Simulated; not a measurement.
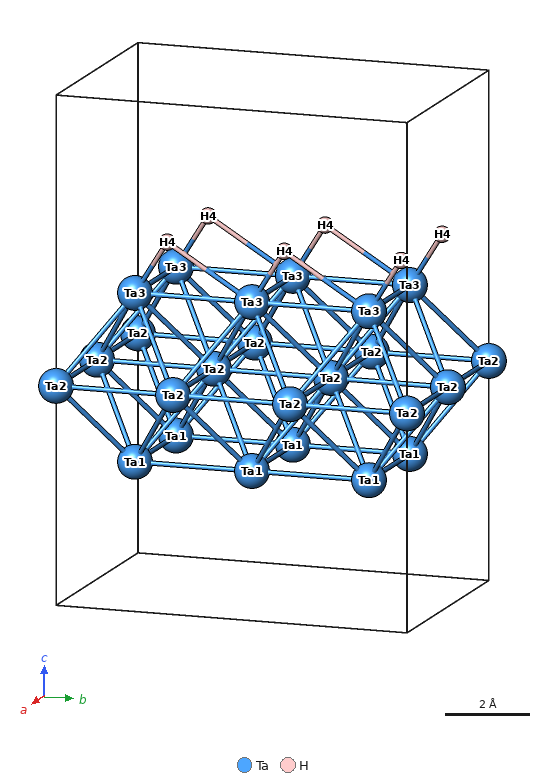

**Figure 1.** The structure as given in the input (ball-and-stick view of the 2 × 3 repeat of the cell, with the vacuum cut short, seen slightly off an axis; atoms are numbered from 1 in the order of the input). An atom can appear more than once, as a periodic image.

**Geometry relaxation of Ta3H (part 1 of 2)**

- system: Ta3H (slab, 4 atoms in the cell)
- method: DFT PBE, scalar-relativistic, plane waves, PAW, PAW set soft_1, no spin polarisation

The structure derives from an entry of the Crystallography Open Database. The input holds or restrains some coordinates. Forces given for the steps count only the free coordinates. Figures and captions count atoms from 1; the log counts them from 0 in places.

**Input file**
```yaml
crystal:
  lattice:
    - [2.9861803522, 0.0, 0.0]
    - [0.0, 2.9861803522, 0.0]
    - [0.0, 0.0, 19.6753827814]
  atoms:
    - { symbol: Ta, position: [0.5, 0.5, 0.2032997296] }
    - { symbol: Ta, position: [0.0, 0.0, 0.3094166864] }
    - { symbol: Ta, position: [0.5, 0.5, 0.4155132773] }
    - { symbol: H, position: [0.6666666667, 0.8333333333, 0.4886745464] }
basis:
  ecutwfc: 420
kpoints:
  mp_grid: { grid: [9, 9, 1] }
hamiltonian:
  xc: pbe
  pseudopotentials: { kind: paw, paw: { folder: soft_1 } }
scf:
  occupations: { method: gaussian, width: 0.1 }
output:
  forces: true
  eigenvalues: true
relax:
  adjacent_minimum: "off"
  f_tol: 0.025
  max_steps: 16
  constraints: [{ sites: [0, 1, 2] }, { sites: [3], fix: xy }]
efield:
  axis: 3
  dipole_correction: true
  ramp_width: 0.04
```

Machine: 1 thread of Arm Neoverse N1, 98 GiB of memory available, shared host.

Command:
```bash
dft run input.yaml --threads 1 --pin off --max-ram 3072MiB --backend cpu --events-out ev --progress --plain --runs-dir out
```

**The program's output**
```
Engine: dft, aarch64-unknown-linux-gnu
Pseudopotentials: kind: paw
Pseudopotential: Ta, paw, valence charge 13, recommended cutoff 420 eV (normal), [file]
Pseudopotential: H, paw, valence charge 1, recommended cutoff 420 eV (normal), [file]
Functional definition: PBE
  parameter kappa = 0.804
  parameter beta = 0.06672455060314922
  exchange = pbe_x(kappa = kappa, mu = beta*pi^2/3)
  correlation = pbe_c(beta = beta)
Crystal: 4 atoms, lattice volume = 175.451 Å³
Basis set: ecut = 420 eV, 3317 PW (Γ), exchange–correlation on 40×40×270 points (8 copies of the dense FFT grid, shifted against one another)
Bands: 24, of which v1, the nominal top of the filled ones, is band 20 counted from 1 (19 counted from 0)
Symmetry: 1 space group operations
Space group: P1 (ITA 1), of the structure as read, at distance tolerance 5.6e-5 Å
k-points: 41 of 81 (time reversal used)
Non-local potential: Ta, projectors of the file, l = 0: 3, l = 1: 2, l = 2: 2, l = 3: 1
Non-local potential: H, projectors of the file, l = 0: 2, l = 1: 1
PAW form: soft (Blöchl's): semilocal exchange-correlation on the pseudo side does not see the compensation charge
PAW one-centre angular grid: Ta, 590 points (default); XC on 64 Gauss nodes
PAW one-centre angular grid: H, 110 points (default); XC on 64 Gauss nodes
Initial density: superposition of atomic densities (neutral atoms: chi_scale 0, normalization atom)
Initial wavefunctions: pseudopotential atomic-orbital guess
Functional: x = pbe(κ = 0.804, μ = 0.2195149727645171), c = pbe(β = 0.06672455060314922)
SCF iter   1: F=—  HF=-29814.601744 eV  |F-HF|=—  |Δ(HF+E_count)|=         —  Δρ=4.43e-2  dr2=2.28e1  ethr=3.10e-3  p=-0.000 e·Å  D=-2.24e-6 V/Å  ΔV_dip=0.00 eV  dr2_dipole=3.64e0  V_vac-E_F(+/−)=6.78/6.78 eV  ⟨swp⟩=7.5  Hψ=4946  notcnv=0
efield: sawtooth ramp at fractional position 0.8260 (placed from the atoms, in the widest stretch of the axis that holds none; the zero of the levels goes with the place), width 0.0400; the density the first Hamiltonian is built on has a dipole p = -0.000 e·Å; the dipole correction subtracts the counter field D = -2.24e-6 V/Å, which shifts the + side's vacuum level by +0.00 eV against the − side's; the planar-averaged density in the ramp window peaks in size at 4.6e-6 e/Å³
preconditioner: auto → LDOS  [metal: Δε(μ)=0.055 eV  Ē_g=3.950 eV  σ=0.100 eV  W_gap=0.30  n_scr=24 (ndim 8)  ℏωp=11.2 eV  f_vac=0.541  D(μ)=3.38/eV (n_scr^D=10)  β→1.0]
SCF iter   2: F=—  HF=-29813.050186 eV  |F-HF|=—  |Δ(HF+E_count)|=    1.55e0  Δρ=2.53e-2  dr2=1.02e1  ethr=3.10e-3  p=-0.092 e·Å  D=-9.45e-2 V/Å  ΔV_dip=1.86 eV  dr2_dipole=3.03e0  V_vac-E_F(+/−)=4.96/3.10 eV  ⟨swp⟩=3.8  Hψ=2528  notcnv=0
SCF iter   3: F=—  HF=-29812.465199 eV  |F-HF|=—  |Δ(HF+E_count)|=   5.85e-1  Δρ=5.60e-3  dr2=1.27e-1  ethr=3.10e-3  p=-0.017 e·Å  D=-1.73e-2 V/Å  ΔV_dip=0.34 eV  dr2_dipole=3.19e-3  V_vac-E_F(+/−)=5.18/4.84 eV  ⟨swp⟩=3.6  Hψ=2593  notcnv=0
SCF iter   4: F=—  HF=-29812.466766 eV  |F-HF|=—  |Δ(HF+E_count)|=   1.57e-3  Δρ=2.85e-3  dr2=8.74e-2  ethr=3.17e-4  p=-0.035 e·Å  D=-3.59e-2 V/Å  ΔV_dip=0.71 eV  dr2_dipole=1.05e-2  V_vac-E_F(+/−)=5.05/4.35 eV  ⟨swp⟩=2.3  Hψ=1964  notcnv=0
SCF iter   5: F=—  HF=-29812.454914 eV  |F-HF|=—  |Δ(HF+E_count)|=   1.19e-2  Δρ=8.12e-4  dr2=1.68e-3  ethr=2.19e-4  p=-0.023 e·Å  D=-2.39e-2 V/Å  ΔV_dip=0.47 eV  dr2_dipole=1.59e-4  V_vac-E_F(+/−)=5.05/4.58 eV  ⟨swp⟩=2.0  Hψ=1306  notcnv=0
SCF iter   6: F=—  HF=-29812.454655 eV  |F-HF|=—  |Δ(HF+E_count)|=   2.58e-4  Δρ=2.36e-4  dr2=3.40e-4  ethr=4.21e-6  p=-0.022 e·Å  D=-2.26e-2 V/Å  ΔV_dip=0.44 eV  dr2_dipole=7.10e-5  V_vac-E_F(+/−)=5.05/4.60 eV  ⟨swp⟩=2.1  Hψ=1665  notcnv=0
SCF iter   7: F=-29812.454659 eV  HF=-29812.454657 eV  |F-HF|=1.64e-6  |Δ(HF+E_count)|=   1.97e-6  Δρ=5.98e-5  dr2=7.57e-6  ethr=3.91e-8  p=-0.021 e·Å  D=-2.12e-2 V/Å  ΔV_dip=0.42 eV  dr2_dipole=4.01e-9  V_vac-E_F(+/−)=5.04/4.63 eV  ⟨swp⟩=10.0  Hψ=6301  notcnv=0
SCF 1 converged in 7 iterations: F = -29812.454659 eV  dr2 = 7.57e-6
  greatest PAW one-centre occupation: 0.999 electrons in one spin orbital (limit 2), on the Ta atom at site 1 (counted from 0), in its partial waves of l = 0
relax step   1: F+E_penalty+E_count = -29812.45465899 eV  Δ(F+E_penalty+E_count) = +0.000e0 eV  max|allowed force component| = 1.581e-1 eV/Å  Δτ_max = 0.0000 Å  (7 SCF iters, dr2 threshold 1.56e-5 eV, accepted)
Initial density: handed on by an earlier stage of this run
Initial wavefunctions: those handed on with the density
iter 1 solved again at ethr=3.05e-5 eV; its pass at ethr=3.10e-3 eV (dr2=1.22e-2 eV) is discarded
SCF iter   1: F=—  HF=-29812.456163 eV  |F-HF|=—  |Δ(HF+E_count)|=         —  Δρ=1.76e-3  dr2=1.19e-2  ethr=3.05e-5  p=-0.021 e·Å  D=-2.12e-2 V/Å  ΔV_dip=0.42 eV  dr2_dipole=1.10e-3  V_vac-E_F(+/−)=5.03/4.61 eV  ⟨swp⟩=1.8  Hψ=3084  notcnv=0
efield: sawtooth ramp at fractional position 0.8260 (handed on by an earlier solve), width 0.0400; the density the first Hamiltonian is built on has a dipole p = -0.021 e·Å; the dipole correction subtracts the counter field D = -2.12e-2 V/Å, which shifts the + side's vacuum level by +0.42 eV against the − side's; the planar-averaged density in the ramp window peaks in size at 6.6e-6 e/Å³
preconditioner: auto → LDOS  [metal: Δε(μ)=0.048 eV  Ē_g=3.426 eV  σ=0.100 eV  W_gap=0.26  n_scr=24 (ndim 8)  ℏωp=11.2 eV  f_vac=0.550  D(μ)=1.95/eV (n_scr^D=8)  β→1.0]
SCF iter   2: F=—  HF=-29812.454854 eV  |F-HF|=—  |Δ(HF+E_count)|=   1.31e-3  Δρ=5.43e-4  dr2=3.23e-3  ethr=2.97e-5  p=-0.026 e·Å  D=-2.73e-2 V/Å  ΔV_dip=0.54 eV  dr2_dipole=6.82e-4  V_vac-E_F(+/−)=5.18/4.65 eV  ⟨swp⟩=2.0  Hψ=1306  notcnv=0
SCF iter   3: F=—  HF=-29812.454741 eV  |F-HF|=—  |Δ(HF+E_count)|=   1.14e-4  Δρ=1.73e-4  dr2=7.48e-4  ethr=8.07e-6  p=-0.026 e·Å  D=-2.66e-2 V/Å  ΔV_dip=0.52 eV  dr2_dipole=2.29e-4  V_vac-E_F(+/−)=5.14/4.61 eV  ⟨swp⟩=2.0  Hψ=1301  notcnv=0
SCF iter   4: F=—  HF=-29812.454761 eV  |F-HF|=—  |Δ(HF+E_count)|=   2.01e-5  Δρ=5.73e-5  dr2=2.32e-5  ethr=1.87e-6  p=-0.025 e·Å  D=-2.57e-2 V/Å  ΔV_dip=0.51 eV  dr2_dipole=2.36e-7  V_vac-E_F(+/−)=5.14/4.63 eV  ⟨swp⟩=2.0  Hψ=1297  notcnv=0
SCF iter   5: F=—  HF=-29812.454759 eV  |F-HF|=—  |Δ(HF+E_count)|=   1.67e-6  Δρ=1.96e-5  dr2=2.79e-6  ethr=5.79e-8  p=-0.025 e·Å  D=-2.59e-2 V/Å  ΔV_dip=0.51 eV  dr2_dipole=3.96e-7  V_vac-E_F(+/−)=5.14/4.63 eV  ⟨swp⟩=2.8  Hψ=1368  notcnv=0
SCF iter   6: F=-29812.454759 eV  HF=-29812.454759 eV  |F-HF|=2.27e-7  |Δ(HF+E_count)|=   3.05e-7  Δρ=8.27e-6  dr2=4.43e-7  ethr=3.90e-9  p=-0.025 e·Å  D=-2.58e-2 V/Å  ΔV_dip=0.51 eV  dr2_dipole=8.13e-8  V_vac-E_F(+/−)=5.14/4.63 eV  ⟨swp⟩=7.2  Hψ=4554  notcnv=0
SCF 2 converged in 6 iterations: F = -29812.454759 eV  dr2 = 4.43e-7
relax step   2: F+E_penalty+E_count = -29812.45475903 eV  Δ(F+E_penalty+E_count) = -1.000e-4 eV  max|allowed force component| = 1.495e-1 eV/Å  Δτ_max = 0.0449 Å  (6 SCF iters, dr2 threshold 1.56e-6 eV, accepted)
SCF iter   1: F=—  HF=-29812.456793 eV  |F-HF|=—  |Δ(HF+E_count)|=         —  Δρ=9.14e-4  dr2=3.26e-3  ethr=8.28e-5  p=-0.025 e·Å  D=-2.58e-2 V/Å  ΔV_dip=0.51 eV  dr2_dipole=3.14e-4  V_vac-E_F(+/−)=5.14/4.64 eV  ⟨swp⟩=2.0  Hψ=1952  notcnv=0
efield: sawtooth ramp at fractional position 0.8260 (handed on by an earlier solve), width 0.0400; the density the first Hamiltonian is built on has a dipole p = -0.025 e·Å; the dipole correction subtracts the counter field D = -2.58e-2 V/Å, which shifts the + side's vacuum level by +0.51 eV against the − side's; the planar-averaged density in the ramp window peaks in size at 6.4e-6 e/Å³
preconditioner: auto → LDOS  [metal: Δε(μ)=0.048 eV  Ē_g=3.432 eV  σ=0.100 eV  W_gap=0.27  n_scr=24 (ndim 8)  ℏωp=11.2 eV  f_vac=0.551  D(μ)=2.12/eV (n_scr^D=8)  β→1.0]
SCF iter   2: F=—  HF=-29812.456395 eV  |F-HF|=—  |Δ(HF+E_count)|=   3.98e-4  Δρ=2.53e-4  dr2=5.17e-4  ethr=8.14e-6  p=-0.022 e·Å  D=-2.27e-2 V/Å  ΔV_dip=0.45 eV  dr2_dipole=1.08e-4  V_vac-E_F(+/−)=5.07/4.62 eV  ⟨swp⟩=2.0  Hψ=1600  notcnv=0
SCF iter   3: F=—  HF=-29812.456440 eV  |F-HF|=—  |Δ(HF+E_count)|=   4.50e-5  Δρ=6.74e-5  dr2=8.75e-5  ethr=1.29e-6  p=-0.022 e·Å  D=-2.31e-2 V/Å  ΔV_dip=0.45 eV  dr2_dipole=2.74e-5  V_vac-E_F(+/−)=5.09/4.63 eV  ⟨swp⟩=2.0  Hψ=1315  notcnv=0
SCF iter   4: F=—  HF=-29812.456438 eV  |F-HF|=—  |Δ(HF+E_count)|=   2.38e-6  Δρ=2.90e-5  dr2=1.10e-5  ethr=2.19e-7  p=-0.023 e·Å  D=-2.35e-2 V/Å  ΔV_dip=0.46 eV  dr2_dipole=1.48e-6  V_vac-E_F(+/−)=5.09/4.63 eV  ⟨swp⟩=2.0  Hψ=1274  notcnv=0
SCF iter   5: F=-29812.456437 eV  HF=-29812.456437 eV  |F-HF|=9.42e-8  |Δ(HF+E_count)|=   7.76e-7  Δρ=7.73e-6  dr2=1.32e-7  ethr=3.49e-9  p=-0.023 e·Å  D=-2.34e-2 V/Å  ΔV_dip=0.46 eV  dr2_dipole=1.74e-8  V_vac-E_F(+/−)=5.09/4.63 eV  ⟨swp⟩=6.0  Hψ=4980  notcnv=0
SCF 3 converged in 5 iterations: F = -29812.456437 eV  dr2 = 1.32e-7
relax step   3: F+E_penalty+E_count = -29812.45643699 eV  Δ(F+E_penalty+E_count) = -1.678e-3 eV  max|allowed force component| = 9.304e-3 eV/Å  Δτ_max = 0.0237 Å  (5 SCF iters, dr2 threshold 1.40e-6 eV, accepted)
iter 1 solved again at ethr=3.32e-10 eV; its pass at ethr=3.10e-3 eV (dr2=1.33e-7 eV) is discarded
```

Timing: the PBE relaxation behind this (4 atoms in its input) took 1.8 min (wall time) on one thread of Arm Neoverse N1. The machine was shared with other jobs. The program was a development build.
